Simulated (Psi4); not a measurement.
**C2H2O (ethenone) at SVWN5/aug-cc-pVDZ**

Aim: the vertical ionisation energy of C2H2O (ethenone) at SVWN5/aug-cc-pVDZ, from 2 runs. 

The calculation is run with Psi4 1.11.

3 further runs of the same task are left out: 2 that didn't finish, 1 set aside as unsound or not needed.

**Measured values to compare with.**

From NIST CCCBDB, for the gas: dipole moment 1.42 D.

The results are compared with them further down.

### 1 Starting point

The species is C2H2O (5 atoms), meant as a singlet with charge 0. As SMILES, `C=C=O`. The shape is that of a PBE0-D4/def2-TZVP optimisation.

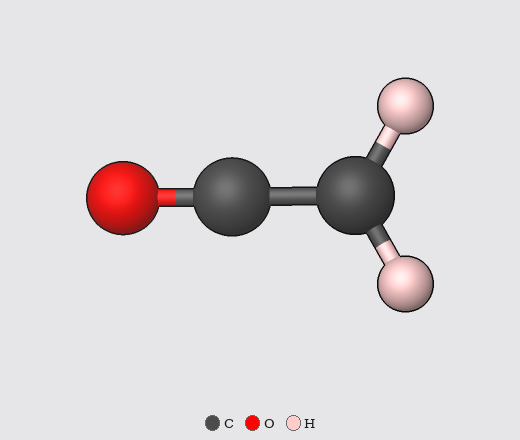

The structure, seen from a chosen angle (carbon dark grey, oxygen red, hydrogen pink).

### 2 Energy and forces at SVWN5/aug-cc-pVDZ

Input file calc.dat:

```
memory 1600 mb

molecule m {
  0 1
  C     -0.361800     0.279000    -0.270700
  C      0.535300    -0.429800     0.362500
  O      1.329000    -1.057000     0.922700
  H     -1.204100    -0.217300    -0.729100
  H     -0.248500     1.351400    -0.326800
  units angstrom
  symmetry c1
  no_reorient
  no_com
}

set {
  basis aug-cc-pVDZ
  reference rks
  puream true
  e_convergence 1e-09
  d_convergence 1e-08
  scf_type pk
  dft_radial_points 99
  dft_spherical_points 590
}

E, wfn = gradient("scf", dft_functional={"name": "SVWN5", "x_functionals": {"LDA_X": {}}, "c_functionals": {"LDA_C_VWN": {}}}, return_wfn=True)
print_variables()
```

The run is started by

```bash
$ psi4 -n 1 calc.dat calc.out
```

calc.out:

```text
[...]
  Running in c1 symmetry.
[...]
  Nuclear repulsion =   58.789494011643441
[...]
  Multiplicity = 1
[...]
  Nalpha       = 11
  Nbeta        = 11
[...]
    Number of basis functions: 87
[...]
   @RKS iter   1:  -151.00526818494944   -1.11113e-01   9.55740e-03 DIIS/ADIIS
[...]
   @RKS iter  11:  -151.36472938922017   -1.02602e-11   3.20198e-09 DIIS
[...]
    Orbital Energies [Eh]
    ---------------------
    Doubly Occupied:
       1A    -18.685963     2A     -9.905372     3A     -9.793481
       4A     -1.037659     5A     -0.710515     6A     -0.488323
       7A     -0.452124     8A     -0.444213     9A     -0.414252
      10A     -0.374812    11A     -0.222080
[...]
  @RKS Final Energy:  -151.36472938922017
   => Energetics <=
    Nuclear Repulsion Energy =             58.7894940116434412
    One-Electron Energy =                -322.3914872478985103
    Two-Electron Energy =                 131.0621999593000453
    DFT Exchange-Correlation Energy =     -18.8249361122651599
    Empirical Dispersion Energy =           0.0000000000000000
    VV10 Nonlocal Energy =                  0.0000000000000000
    Total Energy =                       -151.3647293892201731
[...]
 Multipole Moments:
 ------------------------------------------------------------------------------------
     Multipole            Electronic (a.u.)      Nuclear  (a.u.)        Total (a.u.)
 ------------------------------------------------------------------------------------
 L = 1.  Multiply by 2.5417464519 to convert [e a0] to [Debye]
 Dipole X            :        -19.7067276           19.3137569           -0.3929707
 Dipole Y            :         15.8567474          -15.5462099            0.3105375
 Dipole Z            :        -13.2720442           12.9947017           -0.2773425
 Magnitude           :                                                    0.5725193
[...]
  -Total Gradient:
     Atom            X                  Y                   Z
    ------   -----------------  -----------------  -----------------
       1       -0.000593628750     0.000418610132    -0.000414401304
       2        0.011946221491    -0.009424109956     0.008431969131
       3       -0.020507942319     0.016199152684    -0.014475001622
       4        0.009801752769     0.004966932041     0.005429419020
       5       -0.000646053359    -0.012160862436     0.001028261412
[...]
```

It took 25 s on 1 thread of AMD EPYC 7R43 (Zen 3), shared host; peak memory 0.51 GiB.

### 3 The doublet cation: a single-point energy at USVWN5/aug-cc-pVDZ

Input file run.py:

```python
import psi4

psi4.set_memory('1600 MB')
psi4.set_num_threads(1)
psi4.core.set_output_file('c2h2o.out', False)

m = psi4.geometry("""
1 2
C     -0.361800     0.279000    -0.270700
C      0.535300    -0.429800     0.362500
O      1.329000    -1.057000     0.922700
H     -1.204100    -0.217300    -0.729100
H     -0.248500     1.351400    -0.326800
symmetry c1
""")

psi4.set_options({
    'basis': 'aug-cc-pVDZ',
    'reference': 'uks',
    'puream': True,
    'e_convergence': 1e-09,
    'd_convergence': 1e-08,
    'scf_type': 'pk',
    'dft_radial_points': 99,
    'dft_spherical_points': 590,
    'maxiter': 200,
})

e_tot, wfn = psi4.energy('scf', dft_functional={"name": "SVWN5", "x_functionals": {"LDA_X": {}}, "c_functionals": {"LDA_C_VWN": {}}}, molecule=m, return_wfn=True)
psi4.oeprop(wfn, 'MULLIKEN_CHARGES', 'DIPOLE', 'WIBERG_LOWDIN_INDICES')
print(f'total energy {e_tot:.8f} hartree = {e_tot * 27.211386:.5f} eV')
```

The run is started by

```bash
$ python run.py
```

c2h2o.out:

```text
[...]
  Running in c1 symmetry.
[...]
  Nuclear repulsion =   58.789494011643441
[...]
  Multiplicity = 2
[...]
  Nalpha       = 11
  Nbeta        = 10
[...]
    Number of basis functions: 87
[...]
   @UKS iter   1:  -150.85292108977637    4.12340e-02   6.08512e-03 ADIIS/DIIS
[...]
   @UKS iter  12:  -150.99711877913361   -6.73595e-12   2.37736e-09 DIIS
[...]
   @S^2 Observed:                7.525424170E-01
[...]
    Orbital Energies [Eh]
    ---------------------
    Alpha Occupied:
       1A    -19.022554     2A    -10.228432     3A    -10.150760
       4A     -1.352497     5A     -1.052124     6A     -0.793923
       7A     -0.757068     8A     -0.751119     9A     -0.732948
      10A     -0.675479    11A     -0.561713
    Alpha Virtual:
      12A     -0.380725    13A     -0.306134    14A     -0.226376
      15A     -0.153189    16A     -0.145602    17A     -0.122042
      18A     -0.119725    19A     -0.096820    20A     -0.080193
      21A     -0.073123    22A     -0.062184    23A     -0.043073
      24A     -0.029797    25A     -0.026479    26A      0.011600
[...]
  @UKS Final Energy:  -150.99711877913361
   => Energetics <=
    Nuclear Repulsion Energy =             58.7894940116434412
    One-Electron Energy =                -315.4729049197310360
    Two-Electron Energy =                 124.1744711768283338
    DFT Exchange-Correlation Energy =     -18.4881790478743611
    Empirical Dispersion Energy =           0.0000000000000000
    VV10 Nonlocal Energy =                  0.0000000000000000
    Total Energy =                       -150.9971187791336149
[...]
 Multipole Moments:
 ------------------------------------------------------------------------------------
     Multipole            Electronic (a.u.)      Nuclear  (a.u.)        Total (a.u.)
 ------------------------------------------------------------------------------------
 L = 1.  Multiply by 2.5417464519 to convert [e a0] to [Debye]
 Dipole X            :          1.2875884           -2.3341817           -1.0465933
 Dipole Y            :         -1.0173825            1.8444125            0.8270300
 Dipole Z            :          0.9087878           -1.6474784           -0.7386906
 Magnitude           :                                                    1.5247951
[...]
  Mulliken Charges: (a.u.)
   Center  Symbol    Alpha    Beta     Spin     Total
       1     C     3.03014  2.28509  0.74505  0.68477
       2     C     2.76680  2.73203  0.03477  0.50117
       3     O     4.12410  3.84082  0.28328  0.03509
       4     H     0.53952  0.57107 -0.03155 -0.11060
       5     H     0.53944  0.57099 -0.03155 -0.11043
   Total alpha = 11.00000, Total beta = 10.00000, Total charge =  1.00000
  Wiberg Bond Indices using Orthogonal Lowdin Orbitals:
  Total Bond Index:
[...]
```

The script printed:

```text
total energy -150.99711878 hartree = -4108.84088 eV
```

Run time: 29 s. Hardware: 1 thread of AMD EPYC 7R43 (Zen 3), shared host; peak memory 0.5 GiB.

### 4 Summary of results

At SVWN5/aug-cc-pVDZ:

| quantity | value |
| --- | --- |
| singlet C2H2O: total energy | -151.36473 Eh |
| singlet C2H2O: dipole moment | 1.46 D |
| singlet C2H2O: HOMO energy | -6.04 eV |
| singlet C2H2O: LUMO energy | -2.32 eV |
| singlet C2H2O: HOMO–LUMO gap | 3.72 eV |
| singlet C2H2O: largest force on an atom | 1.536 eV/Å |
| doublet cation: total energy | -150.99712 Eh |
| doublet cation: HOMO energy (highest over α and β) | -15.28 eV |
| doublet cation: LUMO energy (lowest over α and β) | -14.03 eV |
| doublet cation: ⟨S²⟩ | 0.753 |
| vertical ionisation energy (to the doublet cation) | 10.003 eV |

**Reading.** Removing an electron at fixed nuclei costs 10.00 eV (231 kcal/mol). The largest force (singlet C2H2O) is 1.54 eV/Å: the shape isn't a stationary point for this species at this level. −ε(HOMO) before ionisation, 6.04 eV, is 3.96 eV below this ionisation energy. At SVWN5/aug-cc-pVDZ: Experiment gives 1.42 D for the dipole moment (NIST CCCBDB), so the computed value is 0.04 D (2.5 %) too high.
